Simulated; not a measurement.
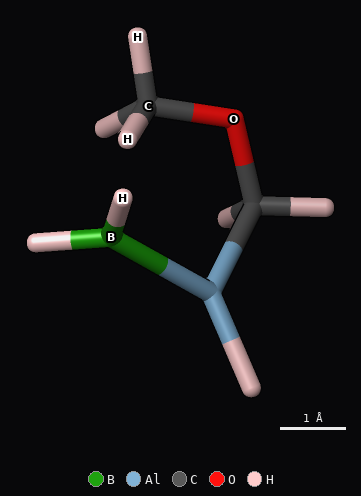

Figure 1. The input geometry (stick view, seen at a tilt). Sticks mark near contacts.

**Single-point calculation, with input and output: C2H8AlBO**

System: C2H8AlBO.
Method: RKS PBE0/pcseg-2.

The geometry comes from this level: PBE0-D4/def2-TZVP.

### The input
```yaml
crystal:
  periodic: [false, false, false]
  atoms:
    - {symbol: B, position_ang: [-1.615296, 0.918826, -0.336315]}
    - {symbol: Al, position_ang: [-0.755991, 0.244478, 1.449984]}
    - {symbol: C, position_ang: [1.035888, -0.560946, 1.048840]}
    - {symbol: O, position_ang: [1.571370, -0.101550, -0.193386]}
    - {symbol: C, position_ang: [0.715366, -0.245057, -1.257107]}
    - {symbol: H, position_ang: [-1.440222, 2.024471, -0.774454]}
    - {symbol: H, position_ang: [-2.329404, 0.213732, -0.997763]}
    - {symbol: H, position_ang: [-1.281376, 0.204121, 2.952407]}
    - {symbol: H, position_ang: [0.965249, -1.662881, 1.033733]}
    - {symbol: H, position_ang: [1.787895, -0.320407, 1.805317]}
    - {symbol: H, position_ang: [1.236750, 0.041222, -2.171823]}
    - {symbol: H, position_ang: [-0.169031, 0.465132, -1.189997]}
    - {symbol: H, position_ang: [0.299102, -1.255741, -1.354537]}
basis:
  gaussian: {orbitals: pcseg-2}
hamiltonian: {xc: {name: PBE0}}
accuracy: high
```

Machine: 4 threads of AMD EPYC, 15 GiB of memory available, shared host.

Command:
```bash
dft run in.yaml --threads 4 --pin off --events-out ev --progress --plain --max-ram 10444MiB
```

### The program's output
```
Functional definition: PBE0
  name "PBE0"
  cite "Adamo & Barone, J. Chem. Phys. 110, 6158 (1999) doi:10.1063/1.478522"
  cite "Perdew, Burke & Ernzerhof, Phys. Rev. Lett. 77, 3865 (1996) doi:10.1103/PhysRevLett.77.3865"
  parent pbe
  parameter a = 0.25
  parameter kappa = 0.804
  parameter beta = 0.06672455060314922
  exchange = (1 - a)*pbe_x(kappa = kappa, mu = beta*pi^2/3) + a*exact_x
  correlation = pbe_c(beta = beta)
4989 factors; integrals over basis functions are off by at most 2.7e-8 eV
mean field evaluation 1: about -11508.1735 eV, gradient 5.4e1 eV
mean field evaluation 2: about -11503.5919 eV, gradient 6.9e1 eV
mean field evaluation 4: about -11515.2304 eV, gradient 4.1e0 eV
mean field evaluation 8: about -11515.4458 eV, gradient 2.3e-1 eV
mean field evaluation 16: about -11515.4460 eV, gradient 1.3e-4 eV
mean field -11515.44604348 eV, -423.1848366483 hartree, gradient 3.9e-8 eV, S^2 0.000000; 0 other end points of the search recorded, 0 dependent functions left out
reference -11515.44604750 eV, -423.1848367960 hartree; 23, 23 occupied and 243, 243 virtual orbitals, 4989 factors
Total energy: -11515.44604750 eV, -423.1848367960 hartree
```

### Key numbers

```tsv
quantity	value
outcome	converged
total energy	−11515.4460 eV
SCF solution under orbital rotations	stable
wall time	6.5 s (CPU time 23 s)
peak memory	2.2 GiB
```
